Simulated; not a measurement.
# V_O (site 2) in KSbO3 (R-3), charge −1

One charge state (−1) of a vacancy in KSbO3 (R-3), run in a cell of 40 host atoms with 1 O taken out.

Program: an electronic-structure code. Level of theory: plane-wave PAW DFT, LDA; relaxation and single points of a defect supercell at fixed charge in a uniform background. Results are calculated unless marked as measured.

### 1. The structure

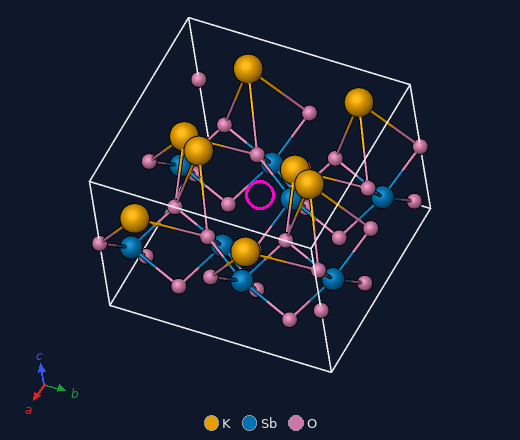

Start, viewed slightly off an axis; potassium orange, antimony blue, oxygen pink. A ring marks the centre wherever it is empty. Bonds to atoms that aren't drawn are left out. Some periodic images of atoms are drawn too.

The cell holds 39 atoms: 8 K, 8 Sb and 23 O. Its edges and angles: a = 10.724 Å, b = 10.724 Å, c = 6.693 Å, α = 66.4°, β = 66.4°, γ = 60.0°. It derives from KSbO3 (space group R-3). Nearest the centre at fractional (0.221, 0.518, 0.692): Sb14 at 1.99 Å, Sb3 at 2.01 Å, O7 at 2.53 Å, K11 at 2.54 Å, K2 at 2.79 Å, O6 at 2.80 Å, O29 at 2.80 Å, O10 at 2.89 Å. The cell carries charge −1.

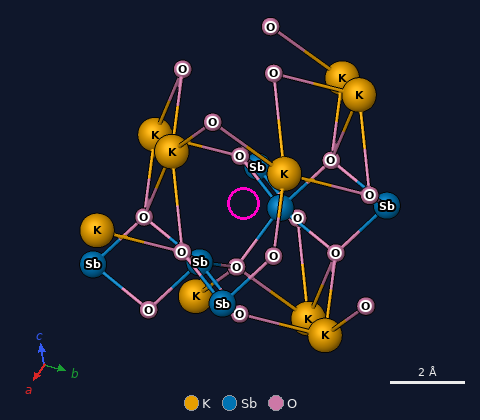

The atoms within 5 Å of the centre. A ring marks the centre wherever it is empty.

Structure file:

```xyz
39
Lattice="-5.3618 9.2870 0.0000 -10.7237 0.0000 0.0000 -2.6809 1.5478 5.9339" Properties=species:S:1:pos:R:3 pbc="T T T"
K    -5.3618    3.0957    5.4942
K    -5.3618    3.0957    0.4396
Sb   -8.0427    4.6435    2.9096
Sb   -2.6809    1.5478    3.0243
O    -4.2738    1.2663    1.8278
O    -6.4498    4.9250    4.1061
O    -7.4901    3.0681    1.8278
O    -3.2336    3.1232    4.1061
O    -4.3216    4.9526    1.8278
O    -6.4021    1.2388    4.1061
K   -10.7237    3.0957    5.4942
K   -10.7237    3.0957    0.4396
Sb  -13.4046    4.6435    2.9096
Sb   -8.0427    1.5478    3.0243
O    -9.6357    1.2663    1.8278
O   -11.8116    4.9250    4.1061
O   -12.8519    3.0681    1.8278
O    -9.6834    4.9526    1.8278
O   -11.7639    1.2388    4.1061
K    -8.0427    7.7391    5.4942
K    -8.0427    7.7391    0.4396
Sb  -10.7237    9.2870    2.9096
Sb   -5.3618    6.1913    3.0243
O    -6.9548    5.9098    1.8278
O    -9.1307    9.5685    4.1061
O   -10.1710    7.7116    1.8278
O    -5.9145    7.7667    4.1061
O    -7.0025    9.5960    1.8278
O    -9.0830    5.8822    4.1061
K   -13.4046    7.7391    5.4942
K   -13.4046    7.7391    0.4396
Sb  -16.0855    9.2870    2.9096
Sb  -10.7237    6.1913    3.0243
O   -12.3166    5.9098    1.8278
O   -14.4926    9.5685    4.1061
O   -15.5328    7.7116    1.8278
O   -11.2763    7.7667    4.1061
O   -12.3643    9.5960    1.8278
O   -14.4448    5.8822    4.1061
```

The host's dielectric constants go in as inputs: (3.51, 3.51, 2.86) for the electrons alone, (8.27, 8.27, 5.66) with the ions, computed on the host (DFPT, LDA).

The cell's shortest repeat is 6.7 Å.

The total moment is held at 1 μB.

### 2. Geometry, LDA

Each atom starts 0.05 Å or so off its site in a random direction. Forces are taken at one point at (¼, ¼, ¼). The cell holds 1 electron more than the neutral one, with a uniform background that keeps it neutral on the whole. The electron count is odd, so at least one spin is unpaired; this run locks the moment at 1 μB.

Input file qm1_M1.relax/input.yaml:

```yaml
crystal:
  lattice:
    - [-2.68091384, 4.64347898, -1.0e-08]
    - [-5.36182767, 0.0, 0.0]
    - [-2.68091384, 1.54782634, 5.93385521]
  atoms:
    - { symbol: K, position: [0.35802836, 0.35802836, 0.92591492] }
    - { symbol: K, position: [0.64197164, 0.64197164, 0.07408508] }
    - { symbol: Sb, position: [0.83655347, 0.83655347, 0.49033959] }
    - { symbol: Sb, position: [0.16344653, 0.16344653, 0.50966041] }
    - { symbol: O, position: [0.170029, 0.55805976, 0.30802558] }
    - { symbol: O, position: [0.829971, 0.44194024, 0.69197442] }
    - { symbol: O, position: [0.55805976, 0.96388566, 0.30802558] }
    - { symbol: O, position: [0.44194024, 0.03611434, 0.69197442] }
    - { symbol: O, position: [0.96388566, 0.170029, 0.30802558] }
    - { symbol: O, position: [0.03611434, 0.829971, 0.69197442] }
  supercell: [2, 2, 1]
  defects: [{ vacancy: 17 }]
total_charge: -1
basis:
  ecutwfc: 420
  xc_grid: 2
hamiltonian:
  xc: lda
kpoints:
  mp_grid: { grid: [1, 1, 1], shift: [0.25, 0.25, 0.25] }
magnetization:
  spin_polarized: true
  initial_magnetization: 1
  spin_locking: { lock_magnetization: hard }
scf:
  occupations: { method: fixed }
  max_iter: 100
output:
  forces: true
  charged_corrections: { epsilon: [3.51, 3.51, 2.86], static_epsilon: [8.27, 8.27, 5.66] }
relax:
  f_tol: 0.02
  max_steps: 80
  random_displacement: { amplitude: 0.05, seed: 63 }
checkpoint:
  write: "../qm1_M1.relax.run"
  compress: false
  write_wavefunctions: true
  write_every: 100000
```

Command:

```bash
$ dft run input.yaml --threads 2 --pin off --max-ram 3768MiB --backend cpu --events-out ev --progress --plain --runs-dir out
```

Numbers of over 12 decimals in the logs are rounded to 6 here.

Log:

```text
[... repeated set-up lines and file paths are left out, and long positions are rounded to six places ...]
Engine: dft, aarch64-unknown-linux-gnu
Pseudopotentials: kind: paw
Pseudopotential: K, paw, valence charge 9, recommended cutoff 420 eV (normal), K.paw
Pseudopotential: Sb, paw, valence charge 15, recommended cutoff 420 eV (normal), Sb.paw
Pseudopotential: O, paw, valence charge 6, recommended cutoff 420 eV (normal), O.paw
Functional definition: SPW92
  exchange = slater_x
  correlation = pw_c
Crystal: 39 atoms, lattice volume = 590.953 Å³
Basis set: ecut = 420 eV, 11495 PW (Γ), exchange–correlation on 144×144×90 points (8 copies of the dense FFT grid, shifted against one another)
Bands: 205, of which v1, the nominal top of the filled ones, is band 166 counted from 1 (165 counted from 0)
Symmetry: 1 space group operations
k-points: 1
Non-local potential: K, projectors of the file, l = 0: 3, l = 1: 2, l = 2: 2
Non-local potential: Sb, projectors of the file, l = 0: 2, l = 1: 2, l = 2: 2, l = 3: 2
Non-local potential: O, projectors of the file, l = 0: 2, l = 1: 2, l = 2: 1
PAW form: soft (Blöchl's): semilocal exchange-correlation on the pseudo side does not see the compensation charge
PAW frozen core: K, regenerated for the run's functional, and the local potential with it (the file was generated under x = pbe(κ = 0.804, μ = 0.219515), c = pbe(β = 0.066725))
PAW frozen core: Sb, regenerated for the run's functional, and the local potential with it (the file was generated under x = pbe(κ = 0.804, μ = 0.219515), c = pbe(β = 0.066725))
PAW frozen core: O, regenerated for the run's functional, and the local potential with it (the file was generated under x = pbe(κ = 0.804, μ = 0.219515), c = pbe(β = 0.066725))
PAW one-centre angular grid: K, 110 points (default); XC on 64 Gauss nodes
PAW one-centre angular grid: Sb, 590 points (default); XC on 64 Gauss nodes
PAW one-centre angular grid: O, 110 points (default); XC on 64 Gauss nodes
Initial density: superposition of atomic densities (chi_scale 0.1, normalization cell, long waves kept (reshape's long-wave potential 0.24 eV rms))
Starting moments: Σ|m| = 1 μB on 39 of 39 sites
Initial wavefunctions: pseudopotential atomic-orbital guess
Functional: x = slater, c = lda
SCF iter   1: F=—  HF=-75440.910215 eV  |F-HF|=—  |Δ(HF+E_count)|=         —  Δρ=3.23e-2 (↑3.13e-2 ↓3.23e-2)  dr2=5.10e1  dr2_m=5.97e-2  M=1.000 μB ∫|m|=1.019 μB  β_m=0.30  ethr=3.10e-3  ⟨swp⟩=5.0  Hψ=1222  notcnv=0  defer=74
preconditioner: auto → Resta (q_TF=auto, 2.477 Å⁻¹)  ε∞=3.8  [insulator: Δε(μ)=0.368 eV  Ē_g=14.053 eV  n_scr=150 (ndim 8)  ℏωp=23.4 eV  f_vac=0.045  ε∞_Penn≈3.8]
spin=Collinear: Resta preconditioning applied to the charge; magnetization (m = ρ↑ − ρ↓) channel mixes plain (no charge-response kernel on spin).
SCF iter   2: F=—  HF=-75431.327476 eV  |F-HF|=—  |Δ(HF+E_count)|=    9.58e0  Δρ=2.25e-2 (↑2.13e-2 ↓2.25e-2)  dr2=2.40e1  dr2_m=2.13e-2  M=1.000 μB ∫|m|=1.019 μB  β_m=0.61  ethr=3.10e-3  ⟨swp⟩=3.0  Hψ=619  notcnv=0  defer=75
SCF iter   3: F=—  HF=-75422.663216 eV  |F-HF|=—  |Δ(HF+E_count)|=    8.66e0  Δρ=5.22e-3 (↑5.22e-3 ↓5.20e-3)  dr2=8.85e-1  dr2_m=5.43e-3  M=1.000 μB ∫|m|=1.035 μB  β_m=0.72  ethr=3.10e-3  ⟨swp⟩=4.0  Hψ=1139  notcnv=0  defer=74
SCF iter   4: F=—  HF=-75422.433651 eV  |F-HF|=—  |Δ(HF+E_count)|=   2.30e-1  Δρ=4.06e-3 (↑4.06e-3 ↓3.99e-3)  dr2=3.61e-1  dr2_m=2.97e-4  M=1.000 μB ∫|m|=1.038 μB  β_m=0.66  ethr=2.67e-4  ⟨swp⟩=3.0  Hψ=579  notcnv=0  defer=75
SCF iter   5: F=—  HF=-75422.362376 eV  |F-HF|=—  |Δ(HF+E_count)|=   7.13e-2  Δρ=2.25e-3 (↑2.25e-3 ↓1.34e-3)  dr2=9.60e-2  dr2_m=3.56e-3  M=1.000 μB ∫|m|=1.039 μB  β_m=0.68  ethr=1.09e-4  ⟨swp⟩=3.0  Hψ=579  notcnv=0  defer=75
SCF iter   6: F=—  HF=-75422.353159 eV  |F-HF|=—  |Δ(HF+E_count)|=   9.22e-3  Δρ=9.44e-4 (↑9.44e-4 ↓5.93e-4)  dr2=2.21e-2  dr2_m=5.76e-4  M=1.000 μB ∫|m|=1.039 μB  β_m=0.64  ethr=2.90e-5  ⟨swp⟩=3.0  Hψ=547  notcnv=0  defer=75
SCF iter   7: F=—  HF=-75422.351165 eV  |F-HF|=—  |Δ(HF+E_count)|=   1.99e-3  Δρ=3.59e-4 (↑3.48e-4 ↓3.59e-4)  dr2=3.35e-3  dr2_m=4.00e-6  M=1.000 μB ∫|m|=1.039 μB  β_m=0.61  ethr=6.66e-6  ⟨swp⟩=2.5  Hψ=480  notcnv=0  defer=75
SCF iter   8: F=—  HF=-75422.351329 eV  |F-HF|=—  |Δ(HF+E_count)|=   1.64e-4  Δρ=1.60e-4 (↑1.60e-4 ↓1.15e-4)  dr2=6.77e-4  dr2_m=1.14e-5  M=1.000 μB ∫|m|=1.039 μB  β_m=0.64  ethr=1.01e-6  ⟨swp⟩=2.0  Hψ=561  notcnv=0  defer=75
SCF iter   9: F=—  HF=-75422.351433 eV  |F-HF|=—  |Δ(HF+E_count)|=   1.05e-4  Δρ=7.69e-5 (↑7.69e-5 ↓7.22e-5)  dr2=1.51e-4  dr2_m=7.33e-7  M=1.000 μB ∫|m|=1.039 μB  β_m=0.62  ethr=2.05e-7  ⟨swp⟩=2.0  Hψ=440  notcnv=0  defer=75
SCF iter  10: F=—  HF=-75422.351453 eV  |F-HF|=—  |Δ(HF+E_count)|=   1.99e-5  Δρ=3.21e-5 (↑3.21e-5 ↓2.59e-5)  dr2=2.45e-5  dr2_m=4.50e-7  M=1.000 μB ∫|m|=1.039 μB  β_m=0.66  ethr=4.57e-8  ⟨swp⟩=2.0  Hψ=559  notcnv=0  defer=75
SCF iter  11: F=-75422.351461 eV  HF=-75422.351461 eV  |F-HF|=2.89e-7  |Δ(HF+E_count)|=   7.98e-6  Δρ=1.10e-5 (↑1.09e-5 ↓1.10e-5)  dr2=3.18e-6  dr2_m=7.44e-9  M=1.000 μB ∫|m|=1.039 μB  ethr=3.02e-9  ⟨swp⟩=4.0  Hψ=1070  notcnv=0
SCF 1 converged in 11 iterations: F = -75422.351461 eV  dr2 = 3.18e-6
  greatest PAW one-centre occupation: 1.000 electrons in one spin orbital (limit 2), on the Sb atom at site 2 (counted from 0), in its partial waves of l = 2
relax step   1: F+E_penalty+E_count = -75422.35146075 eV  Δ(F+E_penalty+E_count) = +0.000e0 eV  max|allowed force component| = 2.466e0 eV/Å  Δτ_max = 0.0000 Å  (11 SCF iters, dr2 threshold 1.00e-5 eV, accepted)
[... the SCF cycles and remarks between the steps are left out from here to the last step ...]
relax step   2: F+E_penalty+E_count = -75423.45107102 eV  Δ(F+E_penalty+E_count) = -1.100e0 eV  max|allowed force component| = 1.916e0 eV/Å  Δτ_max = 0.1791 Å  (8 SCF iters, dr2 threshold 1.00e-4 eV, accepted)
relax step   3: F+E_penalty+E_count = -75424.01571668 eV  Δ(F+E_penalty+E_count) = -5.646e-1 eV  max|allowed force component| = 5.764e-1 eV/Å  Δτ_max = 0.2000 Å  (7 SCF iters, dr2 threshold 1.00e-4 eV, accepted)
relax step   4: F+E_penalty+E_count = -75423.90379061 eV  Δ(F+E_penalty+E_count) = +1.119e-1 eV  max|allowed force component| = 1.283e0 eV/Å  Δτ_max = 0.2000 Å  (7 SCF iters, dr2 threshold 3.01e-5 eV, rejected (line search))
relax step   5: F+E_penalty+E_count = -75424.07296003 eV  Δ(F+E_penalty+E_count) = -5.724e-2 eV  max|allowed force component| = 2.670e-1 eV/Å  Δτ_max = 0.0899 Å  (10 SCF iters, accepted)
[...]
relax step   8: F+E_penalty+E_count = -75424.08266950 eV  Δ(F+E_penalty+E_count) = -5.476e-4 eV  max|allowed force component| = 1.102e-2 eV/Å  Δτ_max = 0.0113 Å  (7 SCF iters, accepted)
NSCF: frozen V_eff on 1 k-points
the band table was solved once a step of the walk had ended and its energy, with any forces and stress, was formed, with the checks that follow a solve (1890 applications of the Hamiltonian). They found nothing against the state; [...]
SCF converged after 7 iterations
Stability checked in part: among states of this total moment the steps that led to this state did not find it unstable. No probe was made; neither looks for a lower state of another moment (fixed_total_moment; see scf.lower_state_search)
Magnetization: 1.0000 μB (166.0000 up, 165.0000 down)
Absolute magnetization: 1.0588 μB (∫|ρ↑−ρ↓|, with the PAW one-centre terms)
Spin contamination: 0.0010 ħ² per cell (⟨S²⟩ above its minimum at these occupations)
Per-site moments (μB) at R_I (Å): [(0.000484348, 1.036119), (0.000180862, 1.020795), (0.071715, 0.816956), [... 36 left out ...]
Free energy (F): -75424.082670 eV
Harris-Foulkes:  -75424.082670 eV  (|F-HF|=5.57e-8)
Internal energy: -75424.082670 eV  (E = F + TS)
E sigma→0 (E₀):  -75424.082670 eV
Fermi energy:    8.261683 (↑ 8.261683, ↓ 7.006049) eV
--- Per-component energies (eV) ---
  E_band       = -2362.170470
  E_kinetic    = 7767.404141
  E_local      = -29685.873585  (includes V_loc(G=0)·N_el)
  E_nonlocal   = 4270.063038
  E_hartree    = 12353.140411
  E_xc         = -3853.704985
  E_vxc        = -4259.371185  (∫ρ·V_xc dr)
  E_paw        = -44803.196664  (= ΣΔE_a)
  E_vpaw       = -5160.735075  (= ΣTr[D̂ρ^β])
  E_aug_tail   = 0.056685  (compensation charges beyond the density's cutoff)
  E_ewald      = -21480.731493
  E_core_change = 8.759782  (= ΣΔE_core)
  E_smearing   = -0.000000  (= −TS)
  E_closure    = -0.000000  (closes the sum)
  E_deformation_potential = -15.294876  (in the stress; not in F)
  Σ components = -75424.082670   (vs F -75424.082670, Δ=0.00e0)
--- Forces (eV/Å), atoms counted from 1 ---
  atom   1  K     -0.00012276     0.00026066     0.00073860
  atom   2  K      0.00396122    -0.00046677    -0.00094960
  atom   3  Sb     0.00102824    -0.01101607     0.00077460
  atom   4  Sb    -0.00361349     0.00438968    -0.00170121
  atom   5  O     -0.00185759    -0.00212229     0.00097955
  atom   6  O      0.00409383     0.00135817    -0.00062380
  atom   7  O     -0.00259223     0.00330012     0.00323405
  atom   8  O     -0.00068929    -0.00251354    -0.00273653
  atom   9  O      0.00040373    -0.00655086    -0.00499582
  atom  10  O     -0.00084143     0.00163474     0.00158738
  atom  11  K     -0.00237084     0.00214932     0.00191935
  atom  12  K      0.00008896     0.00072673    -0.00044876
  atom  13  Sb     0.00266002    -0.00460701     0.00322177
  atom  14  Sb     0.00355321     0.00905614    -0.00446485
  atom  15  O      0.00245702    -0.00213701    -0.00040119
  atom  16  O     -0.00040097     0.00088918    -0.00467314
  atom  17  O      0.00026661     0.00610364    -0.00121649
  atom  18  O     -0.00036389    -0.00094562    -0.00092320
  atom  19  O     -0.00106535    -0.00019235     0.00444360
  atom  20  K     -0.00042832     0.00045839    -0.00057819
  atom  21  K     -0.00112917     0.00127069     0.00124250
  atom  22  Sb     0.00341581     0.00103426    -0.00205123
  atom  23  Sb    -0.00155264    -0.00320463     0.00468564
  atom  24  O      0.00272984     0.00039920    -0.00349495
  atom  25  O      0.00122345    -0.00035635     0.00074164
  atom  26  O     -0.00112403    -0.00158784    -0.00293155
  atom  27  O     -0.00052685    -0.00011907     0.00064366
  atom  28  O     -0.00071940    -0.00067963     0.00192360
  atom  29  O     -0.00233553     0.00068473    -0.00010201
  atom  30  K     -0.00009123    -0.00132809     0.00272022
  atom  31  K      0.00053310     0.00234410    -0.00030666
  atom  32  Sb    -0.00276435    -0.00083788    -0.00751193
  atom  33  Sb     0.00055396    -0.00437760     0.00687742
  atom  34  O     -0.00232398     0.00035657    -0.00122928
  atom  35  O      0.00116264     0.00155534     0.00399393
  atom  36  O      0.00127096     0.00179706     0.00081388
  atom  37  O      0.00092095     0.00449911     0.00109855
  atom  38  O      0.00091038    -0.00226233    -0.00036169
  atom  39  O     -0.00433210     0.00101964     0.00006682
  max |Σ_I F_I| component: 1.75e-5 eV/Å
--- Charged-cell corrections in eV (Makov–Payne, q = -1.000 e, ε = [8.270, 8.270, 5.660]) ---
  F (periodic)     = -75424.082670  (uncorrected; the corrections below are reported, never added to it)
  E_corr1          = +0.332681  (monopole, q²α_M/2ε̄L, of the cell on which ε is isotropic)
  F Makov-Payne    = -75423.749989  (F + E_corr1; no measured alignment; for a localised charge, not one spread in a band: unchecked)
  no potential alignment in this run, which stands beside a crystal: run the host's input off dft write-host-input, and read the two finished runs by dft place-levels (neither reads a slab, a wire or a sheet, whose cell leaves a vacuum)
--- Band table (eV) ---
  k-point 0 ↑: bands = ["-22.4001", "-22.3899", "-22.3406", "-22.3108", [... 197 left out ...] "14.9644", "15.0411", "15.0948", "15.2499"]
  k-point 0 ↓: bands = ["-22.3998", "-22.3897", "-22.3402", "-22.3103", [... 197 left out ...] "14.9857", "15.0695", "15.1156", "15.2728"]
--- Relaxed structure (8 steps of the walk, 7 accepted, 0 SCFs on fresh bases) ---
  F+E_penalty+E_count = -75424.08266950 eV   max|allowed force component| = 1.102e-2 eV/Å
  atoms:
    - { symbol: K, position: [0.176023, 0.168923, 0.933088] }
    - { symbol: K, position: [0.327320, 0.315522, 0.074070] }
    - { symbol: Sb, position: [0.414784, 0.425574, 0.482603] }
    - { symbol: Sb, position: [0.080579, 0.080021, 0.509530] }
    - { symbol: O, position: [0.090486, 0.274825, 0.311719] }
    - { symbol: O, position: [0.408984, 0.216669, 0.703701] }
    - { symbol: O, position: [0.287289, 0.496818, 0.266213] }
    - { symbol: O, position: [0.219607, 0.014066, 0.693321] }
    - { symbol: O, position: [0.474723, 0.086374, 0.315207] }
    - { symbol: O, position: [0.017771, 0.406533, 0.701397] }
    - { symbol: K, position: [0.180070, 0.670309, 0.914585] }
    - { symbol: K, position: [0.320607, 0.808471, 0.077216] }
    - { symbol: Sb, position: [0.417212, 0.916155, 0.491493] }
    - { symbol: Sb, position: [0.087572, 0.583021, 0.509969] }
    - { symbol: O, position: [0.071238, 0.793276, 0.292066] }
    - { symbol: O, position: [0.413098, 0.719556, 0.686963] }
    - { symbol: O, position: [0.278131, 0.976368, 0.309167] }
    - { symbol: O, position: [0.500676, 0.583068, 0.294100] }
    - { symbol: O, position: [0.019432, 0.912278, 0.686965] }
    - { symbol: K, position: [0.677872, 0.178680, 0.931291] }
    - { symbol: K, position: [0.811536, 0.328473, 0.078431] }
    - { symbol: Sb, position: [0.923128, 0.415352, 0.496057] }
    - { symbol: Sb, position: [0.573944, 0.083707, 0.519268] }
    - { symbol: O, position: [0.580259, 0.278742, 0.314306] }
    - { symbol: O, position: [0.913544, 0.217988, 0.691932] }
    - { symbol: O, position: [0.788013, 0.481518, 0.307394] }
    - { symbol: O, position: [0.716407, 0.023841, 0.693675] }
    - { symbol: O, position: [0.974246, 0.091647, 0.310635] }
    - { symbol: O, position: [0.526143, 0.415807, 0.694406] }
    - { symbol: K, position: [0.680312, 0.681710, 0.926863] }
    - { symbol: K, position: [0.826821, 0.820176, 0.078813] }
    - { symbol: Sb, position: [0.911339, 0.922839, 0.487733] }
    - { symbol: Sb, position: [0.588312, 0.579855, 0.508472] }
    - { symbol: O, position: [0.590050, 0.779911, 0.311750] }
    - { symbol: O, position: [0.903112, 0.732937, 0.691041] }
    - { symbol: O, position: [0.768194, 0.988525, 0.310586] }
    - { symbol: O, position: [0.724213, 0.520852, 0.692201] }
    - { symbol: O, position: [0.987319, 0.581271, 0.312686] }
    - { symbol: O, position: [0.515266, 0.912230, 0.696008] }
```

It took 2.5 min on 2 threads of Arm Neoverse V2, shared host; peak memory 1.5 GiB; 4.9 min of CPU time.

(Part 1 of 2 ends here.)

[Logs are printed without paths, hosts, clocks, repeated set-up lines and the standing remarks that a program may print on its own settings, such as how far it seeks lower states.]

[Hosts, paths, dates, database ids (printed as entryN), source tags and the programs' standing remarks are cut or masked in the printed files.]

[A defect's name tells the site on which it was built; relaxed atoms can leave that site.]

[For some hosts the program warned that the k-mesh of the response run may be too coarse for force constants and the static dielectric constant; such warnings are not shown here.]
